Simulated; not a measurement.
Single-point calculation, with input and output: LiAl₆₄ (part 1 of 2)

System: LiAl₆₄ (defect cell, 65 atoms in the cell).
Method: DFT PBE, scalar-relativistic, plane waves, PAW, spin-polarised.

The structure derives from a Materials Project entry.

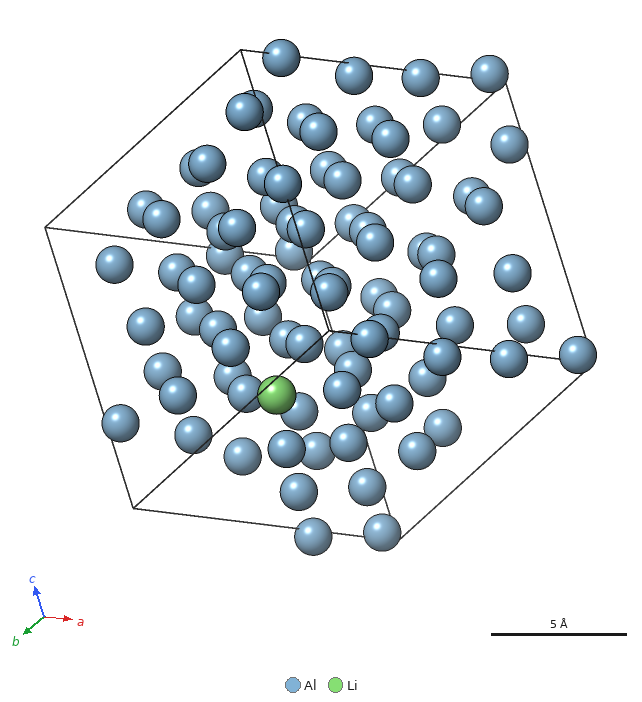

Figure 1. The structure as given in the input (spheres-only view of the cell of the calculation, seen at an oblique angle).

## Input
```yaml
crystal:
  lattice:
    - [-6.364875, 6.364875, 6.364875]
    - [6.364875, -6.364875, 6.364875]
    - [6.364875, 6.364875, -6.364875]
  atoms:
    - { symbol: Al, position: [-0.0620924375, -0.0100848078, 0.0162045538], spin: 0.01 }
    - { symbol: Al, position: [0.028120711, -0.027746567, 0.2888084461] }
    - { symbol: Al, position: [0.0291522085, 0.0288102303, 0.5444511334] }
    - { symbol: Al, position: [-0.0265649138, 0.0349188627, 0.7974353446] }
    - { symbol: Al, position: [-0.1015028555, 0.2028835326, -0.0342088746] }
    - { symbol: Al, position: [-0.021677486, 0.1993815745, 0.2625436377], spin: 0.01 }
    - { symbol: Al, position: [0.0358924689, 0.2732832326, 0.5428374996], spin: 0.01 }
    - { symbol: Al, position: [0.0106734989, 0.2859846838, 0.7761013469] }
    - { symbol: Al, position: [-0.0750580308, 0.462804555, -0.0554821365] }
    - { symbol: Al, position: [0.0442767949, 0.4566671926, 0.233301573], spin: 0.01 }
    - { symbol: Al, position: [0.0450673721, 0.5150871937, 0.4944191883] }
    - { symbol: Al, position: [0.0119907419, 0.538453185, 0.7390499474], spin: 0.01 }
    - { symbol: Al, position: [-0.0359596161, 0.7429661174, -0.0361540997], spin: 0.02 }
    - { symbol: Al, position: [0.0142661553, 0.6957884893, 0.2115594847] }
    - { symbol: Al, position: [0.0363949583, 0.7601719633, 0.499789827] }
    - { symbol: Al, position: [0.0204674753, 0.7906634008, 0.7373980622] }
    - { symbol: Al, position: [0.1796566068, 0.0303687852, 0.0106742086], spin: 0.01 }
    - { symbol: Al, position: [0.2339680595, -0.093948804, 0.2288728067] }
    - { symbol: Al, position: [0.253670052, -0.0316138319, 0.4968247289], spin: 0.01 }
    - { symbol: Al, position: [0.2461632715, 0.0419478509, 0.7633135772] }
    - { symbol: Al, position: [0.2441699343, 0.2684932792, -0.0124959006] }
    - { symbol: Al, position: [0.2272241705, 0.1807565428, 0.2777643651], spin: 0.01 }
    - { symbol: Al, position: [0.2505403926, 0.2186119474, 0.5287078269], spin: 0.01 }
    - { symbol: Al, position: [0.2722630536, 0.3331759945, 0.7897393741] }
    - { symbol: Al, position: [0.2575414423, 0.5763307574, -0.0264364527], spin: 0.01 }
    - { symbol: Al, position: [0.3151343605, 0.4328091218, 0.2630552628] }
    - { symbol: Al, position: [0.2526320455, 0.4401467146, 0.4774467712] }
    - { symbol: Al, position: [0.2637800236, 0.5545711817, 0.7348600045], spin: 0.01 }
    - { symbol: Al, position: [0.2328966944, 0.8108934534, -0.0289691778] }
    - { symbol: Al, position: [0.2706185784, 0.6809870621, 0.2377890404], spin: 0.01 }
    - { symbol: Al, position: [0.2740407742, 0.7168790268, 0.4894108156] }
    - { symbol: Al, position: [0.2519111442, 0.7851834058, 0.7333345016], spin: 0.01 }
    - { symbol: Al, position: [0.4583841499, 0.0457458997, -0.0108835866] }
    - { symbol: Al, position: [0.5103993697, 0.0165357688, 0.254682818] }
    - { symbol: Al, position: [0.4815110248, -0.0726771377, 0.4789188139] }
    - { symbol: Al, position: [0.4703305441, -0.0082675248, 0.7320846528] }
    - { symbol: Al, position: [0.4982337676, 0.3351536702, 0.0108872899], spin: 0.01 }
    - { symbol: Al, position: [0.4582023625, 0.2605768072, 0.2105397196] }
    - { symbol: Al, position: [0.4640796867, 0.1761308181, 0.4790668469], spin: 0.01 }
    - { symbol: Al, position: [0.4710383858, 0.2351927921, 0.7384921544] }
    - { symbol: Al, position: [0.5146755536, 0.583453136, 0.029672109] }
    - { symbol: Al, position: [0.5913556405, 0.5524499436, 0.2785263948], spin: 0.02 }
    - { symbol: Al, position: [0.5025026534, 0.4391795614, 0.4953317064] }
    - { symbol: Al, position: [0.485171711, 0.4950676375, 0.7484507578], spin: 0.01 }
    - { symbol: Al, position: [0.4802971629, 0.8071905544, -0.0073976944], spin: 0.01 }
    - { symbol: Al, position: [0.5723757172, 0.7984826026, 0.2843954829], spin: 0.01 }
    - { symbol: Al, position: [0.5186744262, 0.6978376876, 0.4706985473], spin: 0.01 }
    - { symbol: Al, position: [0.4833702189, 0.7330989477, 0.7214349523] }
    - { symbol: Al, position: [0.6884928451, 0.0165920265, -0.0104381419] }
    - { symbol: Al, position: [0.7984505847, 0.0063755193, 0.3011350267] }
    - { symbol: Al, position: [0.7918595622, 0.0304303972, 0.5540751075], spin: 0.01 }
    - { symbol: Al, position: [0.6909285712, -0.0556437385, 0.7267197739] }
    - { symbol: Al, position: [0.6850318726, 0.2523099646, -0.0282124412] }
    - { symbol: Al, position: [0.7401732578, 0.2419133118, 0.2579296149], spin: 0.01 }
    - { symbol: Al, position: [0.7728290092, 0.260204111, 0.5251943496] }
    - { symbol: Al, position: [0.6956198618, 0.1881422163, 0.7202985929], spin: 0.01 }
    - { symbol: Al, position: [0.7106990627, 0.5188278125, -0.0179997419], spin: 0.02 }
    - { symbol: Al, position: [0.8222701648, 0.4996940012, 0.2435967596] }
    - { symbol: Al, position: [0.7880335483, 0.5209652125, 0.4934686032], spin: 0.01 }
    - { symbol: Al, position: [0.7120799539, 0.441187947, 0.7160393195], spin: 0.01 }
    - { symbol: Al, position: [0.7318468857, 0.7839318389, 0.0239455773], spin: 0.01 }
    - { symbol: Al, position: [0.8195930887, 0.7643318009, 0.2858781554] }
    - { symbol: Al, position: [0.8177481583, 0.7947518238, 0.5310476745] }
    - { symbol: Al, position: [0.744707125, 0.724693228, 0.7264749068], spin: 0.03 }
    - { symbol: Li, position: [0.128513393, 0.4179124753, 0.0504271294] }
magnetization:
  spin_polarized: true
basis:
  ecutwfc: 420
  fft_grid_basis: typed
kpoints:
  mp_grid: { grid: [1, 1, 1] }
hamiltonian:
  xc: pbe
  pseudopotentials: { kind: paw }
scf:
  occupations: { method: gaussian, width: 0.05 }
  n_extra_bands: 23
output:
  forces: true
  stress: false
  eigenvalues: true
  bader: false
  write_density: false
  volumetric_format: npy
  populations: true
  band_densities:
    - { e_range: [-0.25, 0.25] }
    - { e_range: [-1.2, 0.0] }
    - { e_range: [0.0, 1.2] }
    - { e_range: [-0.94, -0.83] }
    - { e_range: [-1.64, -1.37] }
    - { e_range: [1.79, 2.08] }
    - { e_range: [2.26, 2.33] }
  dos:
    e_range: [-30, 8]
    de: 0.02
    method: { smearing: { sigma: 0.03, scheme: gaussian } }
    projected: { site_lists: { Al: [Al], Li: [Li] } }
checkpoint:
  read: start.run
  write: ck
  compress: false
  write_wavefunctions: false
  write_every: 100000
```

Launch command:
```bash
dft run input.yaml --threads 4 --pin off --max-ram 10240MiB --backend cpu --events-out ev --progress --plain --runs-dir out
```

## Output
```
Warning: the band count 121 (scf.n_extra_bands) hosts the net moment |M| = 0.3400 μB (N_el = 195) but caps the reachable moment at 2·n_bands − N_el = 47.0000 μB, below the 163 bands that the automatic rule leaves for it — a moment growing past the seed, or the majority channel's smearing tail, pins there with fewer empty majority states than that count leaves; raise or omit scf.n_extra_bands unless the cap is intended
Warning: checkpoint.read: spin seed differs: saved 2506dfeb209c…, current 7758ccd13c79…; the loaded state replaces the seed-built initial guess (but the starting_ns of a DFT+U solve that opens without the state's occupation matrices), so the run may converge into the producing seed's basin, or, where the symmetry group that follows from this deck's starting moments and starting_ns does not hold the saved magnetisation, lose that magnetisation at its first build. Where atoms have moved since the state was saved, this difference can also decide whether moments are moved with them. A self-consistent run of this deck without the state starts from its starting moments and, under a DFT+U term, its starting_ns
scf.n_extra_bands = 23 over 98 filled bands (N_el = 195.0): the run solves 121 bands
Engine: dft, aarch64-unknown-linux-gnu
Pseudopotentials: kind: paw
Pseudopotential: Al, paw, valence charge 3, recommended cutoff 420 eV (normal), Al.paw
Pseudopotential: Li, paw, valence charge 3, recommended cutoff 420 eV (normal), Li.paw
Functional definition: PBE
  parameter kappa = 0.804
  parameter beta = 0.06672455060314922
  exchange = pbe_x(kappa = kappa, mu = beta*pi^2/3)
  correlation = pbe_c(beta = beta)
Crystal: 65 atoms, lattice volume = 1031.406 Å³
Basis set: ecut = 420 eV, 20209 PW (Γ), exchange–correlation on 150×150×150 points (8 copies of the dense FFT grid, shifted against one another)
Bands: 121, of which v1, the nominal top of the filled ones, is band 98 counted from 1 (97 counted from 0)
Symmetry: 1 space group operations
Space group: P1 (ITA 1), of the structure as read, at distance tolerance 1.0e-4 Å
Magnetic group: BNS 1.1 (UNI 1), of the structure as read, at distance tolerance 1.0e-4 Å
k-points: 1
Non-local potential: Al, projectors of the file, l = 0: 2, l = 1: 2, l = 2: 1
Non-local potential: Li, projectors of the file, l = 0: 3, l = 1: 2, l = 2: 1
PAW form: soft (Blöchl's): semilocal exchange-correlation on the pseudo side does not see the compensation charge
PAW one-centre angular grid: Al, 110 points (default); XC on 64 Gauss nodes
PAW one-centre angular grid: Li, 110 points (default); XC on 64 Gauss nodes
Initial density: read from a saved state, or passed on in memory by an earlier SCF of this step, an earlier step, the calling program or the single point that the run made first
Stability of the state it starts from, as read at its close in the collinear treatment: not read negative (Ritz values of 1 − χ₀K, real part plus size of imaginary part, from 0.17 to 0.19, by its mixing steps under no symmetry); its run was given moments
Starting moments: Σ|m| = 0.34 μB on 29 of 65 sites; this step starts from the density that it was given
Initial wavefunctions: pseudopotential atomic-orbital guess
Functional: x = pbe(κ = 0.804, μ = 0.2195149727645171), c = pbe(β = 0.06672455060314922)
iter 1 solved again at ethr=1.19e-6 eV; its pass at ethr=3.10e-3 eV (dr2=2.33e-3 eV) is discarded
```

The run behind this (65 atoms in its input, 3 SCF iterations) took 16 s of wall time on 4 threads of Arm Neoverse V1, with a peak memory of 1.8 GiB. The machine was shared, and the program was a development build.
